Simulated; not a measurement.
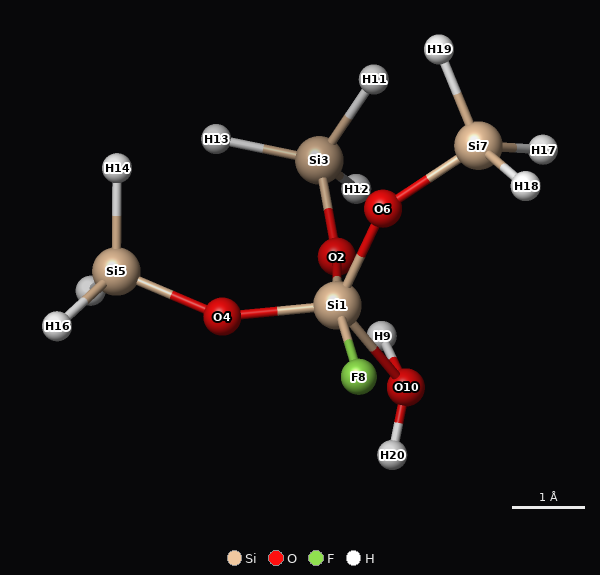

Figure 1. The input geometry (ball-and-stick view, seen at a tilt; atoms are numbered from 1 in the order of the input).

**Geometry relaxation of Si₄H₁₁O₄F (part 1 of 2)**

System: Si₄H₁₁O₄F.
Method: RKS PBE0-D4/def2-SVP.

The input holds or restrains some coordinates. Forces given for the steps count only the free coordinates. Figures and captions count atoms from 1; the log counts them from 0 in places.

### Input
```yaml
crystal:
  periodic: [false, false, false]
  atoms:
    - {symbol: Si, position_ang: [-0.718700, 0.546900, 0.646300]}
    - {symbol: O, position_ang: [-0.480900, -0.157500, -1.076900]}
    - {symbol: Si, position_ang: [0.539800, -1.003200, -2.000600]}
    - {symbol: O, position_ang: [0.213300, 1.825000, 0.358200]}
    - {symbol: Si, position_ang: [1.600600, 2.444800, -0.202600]}
    - {symbol: O, position_ang: [-0.038400, -0.727600, 1.345300]}
    - {symbol: Si, position_ang: [-0.200700, -2.235100, 1.915300]}
    - {symbol: F, position_ang: [-1.453800, 1.179600, 1.975300]}
    - {symbol: H, position_ang: [-1.723200, 0.107000, -1.031800]}
    - {symbol: O, position_ang: [-2.343700, 0.464600, -0.124000]}
    - {symbol: H, position_ang: [0.969200, -2.225800, -1.320100]}
    - {symbol: H, position_ang: [-0.293100, -1.306000, -3.171800]}
    - {symbol: H, position_ang: [1.686400, -0.160900, -2.349900]}
    - {symbol: H, position_ang: [2.706100, 1.520000, 0.045800]}
    - {symbol: H, position_ang: [1.417800, 2.679800, -1.639700]}
    - {symbol: H, position_ang: [1.714500, 3.693300, 0.547100]}
    - {symbol: H, position_ang: [-1.005100, -3.022000, 0.973500]}
    - {symbol: H, position_ang: [-0.863600, -2.165100, 3.216500]}
    - {symbol: H, position_ang: [1.184700, -2.696500, 1.986900]}
    - {symbol: H, position_ang: [-2.911300, 1.238700, -0.092800]}
basis:
  gaussian: {orbitals: def2-SVP}
hamiltonian: {xc: pbe0, dispersion: d4}
relax: {f_tol: 0.04, max_steps: 150, escape_saddle: false, constraints: [{distance: [0, 9]}, {distance: [1, 8]}, {distance: [0, 1]}, {distance: [8, 9]}]}
```

Machine: 4 CPU threads, shared host.

Launch command:
```bash
dft run in.yaml --threads 4 --pin off --events-out ev --progress --plain --max-ram 41984MiB --backend cuda --devices 0, --max-vram 37GiB
```

### The program's output
```
Functional definition: PBE0
  name "PBE0"
  cite "Adamo & Barone, J. Chem. Phys. 110, 6158 (1999) doi:10.1063/1.478522"
  cite "Perdew, Burke & Ernzerhof, Phys. Rev. Lett. 77, 3865 (1996) doi:10.1103/PhysRevLett.77.3865"
  parent pbe
  parameter a = 0.25
  parameter kappa = 0.804
  parameter beta = 0.06672455060314922
  exchange = (1 - a)*pbe_x(kappa = kappa, mu = beta*pi^2/3) + a*exact_x
  correlation = pbe_c(beta = beta)
1977 factors; integrals over basis functions are off by at most 6.1e-4 eV
mean field evaluation 1: about -42546.4200 eV, gradient 8.5e1 eV
mean field evaluation 2: about -42533.7685 eV, gradient 1.2e2 eV
mean field evaluation 4: about -42558.2565 eV, gradient 5.1e0 eV
mean field evaluation 8: about -42558.2930 eV, gradient 1.1e-1 eV
mean field -42558.29298770 eV, -1563.9884202508 hartree, gradient 8.6e-5 eV, S^2 0.000000; 0 other end points of the search recorded, 0 dependent functions left out
the calculation of the forces begins
reference -42558.29302762 eV, -1563.9884217181 hartree; 54, 54 occupied and 143, 143 virtual orbitals, 1977 factors
relax step   1: F+E_penalty+E_count = -42558.85473165 eV  Δ(F+E_penalty+E_count) = +0.000e0 eV  max|allowed force component| = 8.820e-1 eV/Å  Δτ_max = 0.0000 Å  (25 SCF iters, accepted)
  distance Si 0 - O 9 held at 1.800211 Å   reaction = +1.4255e-1 eV/Å
  distance O 1 - H 8 held at 1.270946 Å   reaction = +1.0362e0 eV/Å
  distance Si 0 - O 1 held at 1.876738 Å   reaction = +2.7681e-1 eV/Å
  distance H 8 - O 9 held at 1.156287 Å   reaction = +7.4516e-1 eV/Å
these checks for a lower state are left out or cut short: starts, cluster_reference, orbital_swaps, neighbouring_geometries, increment
1977 factors; integrals over basis functions are off by at most 6.8e-4 eV
mean field evaluation 16: about -42558.5783 eV, gradient 5.2e0 eV
mean field -42558.62758516 eV, -1564.0007164808 hartree, gradient 4.8e-5 eV, S^2 0.000000; 0 other end points of the search recorded, 0 dependent functions left out
[... from here on the field's lines of each further geometry are left out, up to the last ...]
relax step   2: F+E_penalty+E_count = -42559.18122536 eV  Δ(F+E_penalty+E_count) = -3.265e-1 eV  max|allowed force component| = 5.601e-1 eV/Å  Δτ_max = 0.1463 Å  (25 SCF iters, accepted)
relax step   3: F+E_penalty+E_count = -42559.22596656 eV  Δ(F+E_penalty+E_count) = -4.474e-2 eV  max|allowed force component| = 1.780e-1 eV/Å  Δτ_max = 0.0569 Å  (25 SCF iters, accepted)
relax step   4: F+E_penalty+E_count = -42559.24961252 eV  Δ(F+E_penalty+E_count) = -2.365e-2 eV  max|allowed force component| = 1.340e-1 eV/Å  Δτ_max = 0.2000 Å  (27 SCF iters, accepted)
relax step   5: F+E_penalty+E_count = -42559.28166503 eV  Δ(F+E_penalty+E_count) = -3.205e-2 eV  max|allowed force component| = 7.530e-2 eV/Å  Δτ_max = 0.2000 Å  (27 SCF iters, accepted)
relax step   6: F+E_penalty+E_count = -42559.30594799 eV  Δ(F+E_penalty+E_count) = -2.428e-2 eV  max|allowed force component| = 2.869e-1 eV/Å  Δτ_max = 0.1957 Å  (27 SCF iters, accepted)
relax step   7: F+E_penalty+E_count = -42559.31746413 eV  Δ(F+E_penalty+E_count) = -1.152e-2 eV  max|allowed force component| = 3.939e-1 eV/Å  Δτ_max = 0.1563 Å  (27 SCF iters, accepted)
relax step   8: F+E_penalty+E_count = -42559.37159895 eV  Δ(F+E_penalty+E_count) = -5.413e-2 eV  max|allowed force component| = 1.141e-1 eV/Å  Δτ_max = 0.1999 Å  (27 SCF iters, accepted)
relax step   9: F+E_penalty+E_count = -42559.39798377 eV  Δ(F+E_penalty+E_count) = -2.638e-2 eV  max|allowed force component| = 1.762e-1 eV/Å  Δτ_max = 0.1968 Å  (27 SCF iters, accepted)
relax step  10: F+E_penalty+E_count = -42559.40539388 eV  Δ(F+E_penalty+E_count) = -7.410e-3 eV  max|allowed force component| = 3.381e-1 eV/Å  Δτ_max = 0.1946 Å  (27 SCF iters, accepted)
relax step  11: F+E_penalty+E_count = -42559.42650300 eV  Δ(F+E_penalty+E_count) = -2.111e-2 eV  max|allowed force component| = 3.253e-1 eV/Å  Δτ_max = 0.1308 Å  (27 SCF iters, accepted)
relax step  12: F+E_penalty+E_count = -42559.45241338 eV  Δ(F+E_penalty+E_count) = -2.591e-2 eV  max|allowed force component| = 1.078e-1 eV/Å  Δτ_max = 0.1818 Å  (28 SCF iters, accepted)
relax step  13: F+E_penalty+E_count = -42559.46562294 eV  Δ(F+E_penalty+E_count) = -1.321e-2 eV  max|allowed force component| = 9.622e-2 eV/Å  Δτ_max = 0.1726 Å  (27 SCF iters, accepted)
relax step  14: F+E_penalty+E_count = -42559.46845172 eV  Δ(F+E_penalty+E_count) = -2.829e-3 eV  max|allowed force component| = 1.971e-1 eV/Å  Δτ_max = 0.1489 Å  (27 SCF iters, accepted)
relax step  15: F+E_penalty+E_count = -42559.47416749 eV  Δ(F+E_penalty+E_count) = -5.716e-3 eV  max|allowed force component| = 8.729e-2 eV/Å  Δτ_max = 0.0241 Å  (29 SCF iters, accepted)
relax step  16: F+E_penalty+E_count = -42559.47900594 eV  Δ(F+E_penalty+E_count) = -4.838e-3 eV  max|allowed force component| = 5.626e-2 eV/Å  Δτ_max = 0.0771 Å  (28 SCF iters, accepted)
relax step  17: F+E_penalty+E_count = -42559.48013082 eV  Δ(F+E_penalty+E_count) = -1.125e-3 eV  max|allowed force component| = 1.130e-1 eV/Å  Δτ_max = 0.1682 Å  (28 SCF iters, accepted)
relax step  18: F+E_penalty+E_count = -42559.48239351 eV  Δ(F+E_penalty+E_count) = -2.263e-3 eV  max|allowed force component| = 5.803e-2 eV/Å  Δτ_max = 0.0192 Å  (30 SCF iters, accepted)
the calculation of the forces begins
reference -42558.92096041 eV, -1564.0114978222 hartree; 54, 54 occupied and 143, 143 virtual orbitals, 1977 factors
relax step  19: F+E_penalty+E_count = -42559.48331573 eV  Δ(F+E_penalty+E_count) = -9.222e-4 eV  max|allowed force component| = 1.623e-2 eV/Å  Δτ_max = 0.0216 Å  (29 SCF iters, accepted)
```

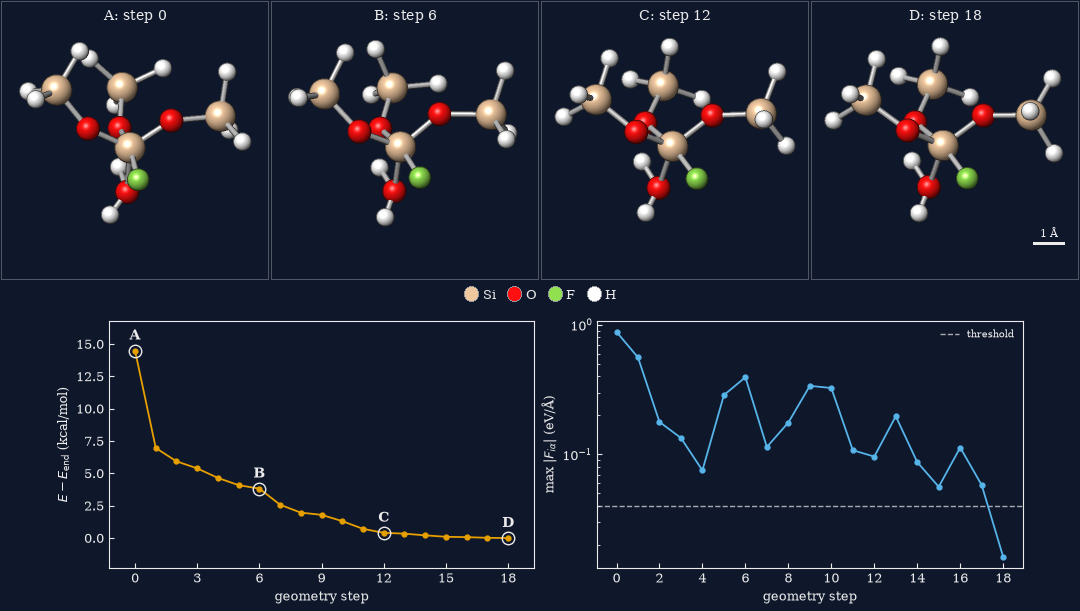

Figure 2. Frames of the restrained relaxation (ball-and-stick view, seen at a tilt) above the curves, on which the letters mark them (the first geometry is step 0 here and step 1 in the log).

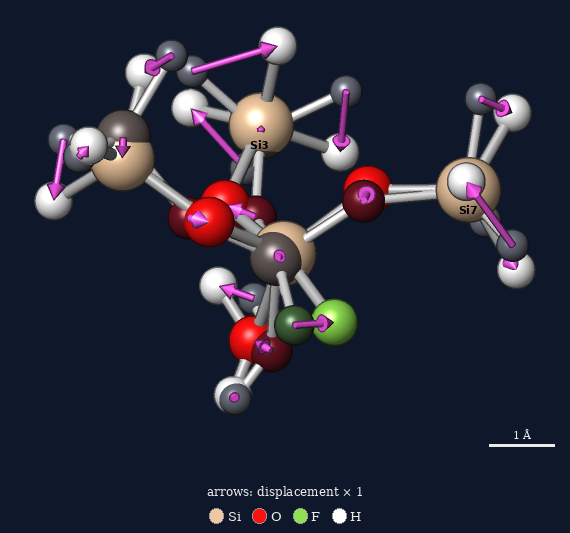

Figure 3. Start (faint) and end (solid) with the displacements as pink arrows, at true length (ball-and-stick view, seen at a tilt). The two geometries are laid on each other by the best rigid fit. The energy falls by 14.5 kcal/mol in 18 geometry steps. Largest force component: 0.88 eV/Å at the start, 0.016 eV/Å at the end. H17 moves most after the best rigid fit: 1.51 Å. By element the largest moves are H 1.51 Å, F 0.78 Å, O 0.70 Å, Si 0.33 Å. Among the contacts that change: O2–Si3 1.616 → 1.689 Å, O6–Si7 1.620 → 1.677 Å, Si1–O6 1.605 → 1.657 Å, O4–Si5 1.620 → 1.667 Å. Among the angles that change: Si1–O6–Si7 148.2° → 130.9°, Si1–O2–Si3 143.3° → 126.4°, Si1–O4–Si5 149.6° → 133.6°. (Atoms are counted from 1 in the order of the input.)

```
  distance Si 0 - O 9 held at 1.800211 Å   reaction = -5.4979e-2 eV/Å
  distance O 1 - H 8 held at 1.270946 Å   reaction = +2.0930e-1 eV/Å
  distance Si 0 - O 1 held at 1.876738 Å   reaction = -1.0814e-1 eV/Å
  distance H 8 - O 9 held at 1.156287 Å   reaction = -2.4094e-3 eV/Å
1977 factors; integrals over basis functions are off by at most 5.6e-4 eV
mean field -42558.92092016 eV, -1564.0114963431 hartree, gradient 6.0e-6 eV, S^2 0.000000; 1 other end points of the search recorded, 0 dependent functions left out
the calculation of the forces begins
reference -42558.92096041 eV, -1564.0114978222 hartree; 54, 54 occupied and 143, 143 virtual orbitals, 1977 factors
Total energy: -42559.48335597 eV, -1564.0321654781 hartree
Atom 0 at    -0.718950     0.334431     0.520133 Å, force     0.006736     0.016992     0.137842 eV/Å
Atom 1 at    -0.225274     0.223992    -1.287139 Å, force    -0.175773     0.031840    -0.105997 eV/Å
Atom 2 at     0.648043    -1.026406    -2.012022 Å, force     0.013715    -0.016020    -0.002749 eV/Å
Atom 3 at     0.156383     1.707352     0.757861 Å, force     0.003460    -0.001553    -0.004302 eV/Å
Atom 4 at     1.249154     2.551029    -0.177219 Å, force    -0.001953    -0.004205     0.005925 eV/Å
Atom 5 at    -0.039691    -1.154240     0.783073 Å, force    -0.008928     0.009372    -0.009780 eV/Å
Atom 6 at    -0.083201    -2.159451     2.125057 Å, force     0.000993     0.003163     0.002453 eV/Å
Atom 7 at    -1.614055     0.400941     1.902682 Å, force     0.003644    -0.006262     0.010038 eV/Å
Atom 8 at    -1.464028     0.502056    -1.346062 Å, force     0.209460    -0.036089     0.010771 eV/Å
Atom 9 at    -2.213850     0.517701    -0.465993 Å, force    -0.054497    -0.005091    -0.034543 eV/Å
Atom 10 at    -0.098346    -2.315786    -1.950835 Å, force     0.000767     0.002453    -0.000576 eV/Å
Atom 11 at     0.814136    -0.636065    -3.443358 Å, force    -0.000696     0.002549    -0.002450 eV/Å
Atom 12 at     1.982560    -1.148598    -1.367851 Å, force    -0.001940     0.000730    -0.002441 eV/Å
Atom 13 at     2.340671     1.666037    -0.680926 Å, force     0.003046     0.003492    -0.002190 eV/Å
Atom 14 at     0.565070     3.205247    -1.332516 Å, force    -0.003683    -0.000056    -0.001389 eV/Å
Atom 15 at     1.840251     3.605558     0.693913 Å, force     0.000447    -0.000447    -0.000752 eV/Å
Atom 16 at    -1.462740    -2.678855     2.348220 Å, force    -0.001192     0.002763    -0.000918 eV/Å
Atom 17 at     0.397946    -1.446851     3.342246 Å, force     0.000098    -0.001933    -0.002188 eV/Å
Atom 18 at     0.829177    -3.298084     1.820307 Å, force    -0.002086     0.000698    -0.000605 eV/Å
Atom 19 at    -2.903357     1.149993    -0.229570 Å, force     0.008382    -0.002398     0.003852 eV/Å
Dipole moment:    -0.315239     0.064623    -0.470885 e Å
```

### Trajectory as extended XYZ (Å, eV, eV/Å), 19 frames, from step=1 to step=19
```
20
Properties=species:S:1:pos:R:3:forces:R:3 step=1 energy=-42558.85473
Si   -0.7187    0.5469    0.6463   -0.8555   0.6147   0.5175
O    -0.4809   -0.1575   -1.0769   -1.5294   1.0185   1.1730
Si    0.5398   -1.0032   -2.0006    0.3359  -0.5172  -0.7581
O     0.2133    1.8250    0.3582   -0.4096   0.1080   0.0654
Si    1.6006    2.4448   -0.2026   -0.0671   0.3182  -0.1225
O    -0.0384   -0.7276    1.3453    0.4613   0.1984  -0.2169
Si   -0.2007   -2.2351    1.9153    0.1556  -0.1878   0.1491
F    -1.4538    1.1796    1.9753   -0.1890  -0.0073   0.1554
H    -1.7232    0.1070   -1.0318   -0.0340   0.1742   0.0339
O    -2.3437    0.4646   -0.1240    0.2508  -0.5297  -0.6027
H     0.9692   -2.2258   -1.3201    0.2625  -0.4970   0.1898
H    -0.2931   -1.3060   -3.1718    0.0461  -0.2985  -0.5873
H     1.6864   -0.1609   -2.3499    0.5083   0.1829  -0.1782
H     2.7061    1.5200    0.0458    0.5666  -0.2729   0.0424
H     1.4178    2.6798   -1.6397    0.2232   0.1889  -0.5485
H     1.7145    3.6933    0.5471    0.4809   0.6047   0.1045
H    -1.0051   -3.0220    0.9735   -0.2603  -0.4477  -0.2692
H    -0.8636   -2.1651    3.2165   -0.2187  -0.2331   0.5681
H     1.1847   -2.6965    1.9869    0.4052  -0.5877   0.2031
H    -2.9113    1.2387   -0.0928   -0.1330   0.1704   0.0813
20
Properties=species:S:1:pos:R:3:forces:R:3 step=2 energy=-42559.18123
Si   -0.7468    0.5679    0.6635   -0.4793   0.3086   0.5055
O    -0.5133   -0.1363   -1.0603   -0.7355   0.4571   0.1955
Si    0.5199   -1.0030   -1.9959    0.4145  -0.4294  -0.5601
O     0.1890    1.8583    0.3613   -0.0159   0.2481  -0.0452
Si    1.5828    2.4951   -0.2179    0.2714   0.2970  -0.1132
O    -0.0525   -0.7262    1.3497    0.2970  -0.1826   0.0152
Si   -0.2014   -2.2548    1.9214    0.0933  -0.3457   0.2109
F    -1.4894    1.1859    1.9977   -0.0283  -0.0442  -0.0345
H    -1.7499    0.1568   -1.0461    0.0312   0.0218   0.2294
O    -2.3654    0.4687   -0.1182   -0.0198  -0.0775  -0.5044
H     0.9762   -2.2426   -1.3162    0.0006  -0.1170   0.0992
H    -0.2273   -1.3574   -3.2384    0.0499  -0.0321  -0.0306
H     1.7146   -0.1902   -2.3445    0.0920   0.0881  -0.0161
H     2.7323    1.5821    0.0139    0.0930  -0.1157   0.0357
H     1.4707    2.7510   -1.6811   -0.0160   0.0273  -0.0902
H     1.8176    3.7818    0.4929    0.0604   0.0489  -0.0232
H    -1.0085   -3.0893    0.9887   -0.0621  -0.0536  -0.1012
H    -0.8653   -2.2566    3.2507   -0.0424  -0.0153   0.1130
H     1.1682   -2.8237    2.0352    0.0335  -0.0736   0.0258
H    -2.9517    1.2324   -0.0566   -0.0374  -0.0102   0.0888
20
Properties=species:S:1:pos:R:3:forces:R:3 step=3 energy=-42559.22597
Si   -0.7590    0.5750    0.6712    0.0404   0.1300   0.4381
O    -0.5239   -0.1155   -1.0580   -0.3377   0.0967  -0.2508
Si    0.5298   -1.0010   -1.9901    0.1780  -0.1711  -0.1225
O     0.1859    1.8749    0.3591   -0.0097   0.1095   0.0407
Si    1.5849    2.5138   -0.2366    0.0997   0.0443  -0.0458
O    -0.0561   -0.7395    1.3502    0.0827  -0.0700  -0.0119
Si   -0.2003   -2.2797    1.9254   -0.0092  -0.0969   0.0720
F    -1.5028    1.1839    2.0078    0.0424  -0.0479  -0.0754
H    -1.7592    0.1832   -1.0521    0.1106  -0.0270   0.2359
O    -2.3740    0.4782   -0.1182   -0.1200   0.0463  -0.3909
H     0.9606   -2.2459   -1.2848   -0.0201   0.0354   0.0099
H    -0.1839   -1.3697   -3.2499    0.0157   0.0169   0.0285
H     1.7344   -0.1824   -2.3234   -0.0209  -0.0089   0.0315
H     2.7309    1.5819   -0.0051   -0.0212   0.0025  -0.0063
H     1.4625    2.7714   -1.7045   -0.0176  -0.0140   0.0110
H     1.8519    3.8083    0.4560   -0.0061  -0.0280  -0.0111
H    -1.0113   -3.1092    0.9794    0.0039   0.0160   0.0041
H    -0.8640   -2.2902    3.2629    0.0047   0.0054  -0.0157
H     1.1636   -2.8716    2.0443   -0.0126   0.0220  -0.0069
H    -2.9700    1.2338   -0.0338   -0.0027  -0.0615   0.0659
20
Properties=species:S:1:pos:R:3:forces:R:3 step=4 energy=-42559.24961
Si   -0.7570    0.5673    0.6467    0.1643   0.1455   0.3585
O    -0.5610   -0.0536   -1.1135   -0.0555  -0.0297  -0.1783
Si    0.5528   -0.9990   -1.9377   -0.1340   0.0239   0.0010
O     0.1759    1.8950    0.3764   -0.0099  -0.0503   0.0414
Si    1.5667    2.5143   -0.2716   -0.0613  -0.0438  -0.0042
O    -0.0287   -0.7766    1.2602    0.0240  -0.0209  -0.1276
Si   -0.1894   -2.2962    1.8965   -0.0104   0.0750   0.0411
F    -1.4679    1.0996    2.0293   -0.0337  -0.0055   0.0037
H    -1.7919    0.2607   -1.0761    0.0986  -0.0421   0.1437
O    -2.3851    0.5292   -0.1206   -0.0097  -0.0649  -0.2834
H     0.8640   -2.2548   -1.1941   -0.0308   0.0157   0.0020
H    -0.0518   -1.3398   -3.2593    0.0197   0.0093   0.0152
H     1.8115   -0.2252   -2.1439   -0.0097   0.0060   0.0216
H     2.7013    1.5650   -0.0739    0.0241  -0.0132  -0.0081
H     1.3938    2.7680   -1.7350    0.0025  -0.0008   0.0095
H     1.8781    3.8003    0.4137   -0.0114   0.0131  -0.0069
H    -1.0164   -3.1444    0.9836   -0.0007  -0.0079   0.0021
H    -0.8443   -2.2521    3.2375    0.0000   0.0061  -0.0131
H     1.1701   -2.8919    2.0283    0.0039  -0.0017  -0.0124
H    -3.0207    1.2342    0.0536    0.0303  -0.0137  -0.0057
20
Properties=species:S:1:pos:R:3:forces:R:3 step=5 energy=-42559.28167
Si   -0.7374    0.5461    0.6306    0.1506   0.0180   0.2433
O    -0.5196    0.0149   -1.1561   -0.1744   0.0708  -0.2104
Si    0.5376   -1.0026   -1.9612    0.0657  -0.0589  -0.0201
O     0.1720    1.9010    0.4437   -0.0482   0.0059   0.0463
Si    1.5391    2.5245   -0.2498    0.0082  -0.0431  -0.0669
O     0.0279   -0.8151    1.1605    0.0122  -0.0403  -0.0534
Si   -0.1716   -2.2738    1.9227   -0.0028   0.0226  -0.0193
F    -1.4650    0.9695    2.0400   -0.0753   0.0107   0.0308
H    -1.7565    0.3048   -1.1209    0.2013  -0.0300   0.1542
O    -2.3560    0.5257   -0.1571   -0.0818   0.0058  -0.1109
H     0.6867   -2.3148   -1.2644   -0.0333   0.0244  -0.0279
H    -0.0137   -1.2313   -3.3298    0.0001   0.0234   0.0229
H     1.8726   -0.3402   -2.0604   -0.0357  -0.0210   0.0159
H     2.6889    1.5895   -0.0610    0.0081   0.0172   0.0019
H     1.3361    2.7470   -1.7149   -0.0040   0.0001   0.0170
H     1.8426    3.8296    0.4021   -0.0056  -0.0022   0.0013
H    -1.0471   -3.1487    1.0825    0.0059  -0.0199   0.0230
H    -0.7990   -2.1215    3.2682    0.0143   0.0327  -0.0045
H     1.1718   -2.9054    2.0614   -0.0160   0.0072   0.0013
H    -3.0096    1.2007    0.0639    0.0107  -0.0234  -0.0444
```

Time and hardware: the PBE0-D4/def2-SVP run behind this (20 atoms in its input) took 27 s of wall time on one NVIDIA H100 GPU, with 4 threads of AMD EPYC 7R13. The machine and GPU were shared with other jobs. The program was a development build.
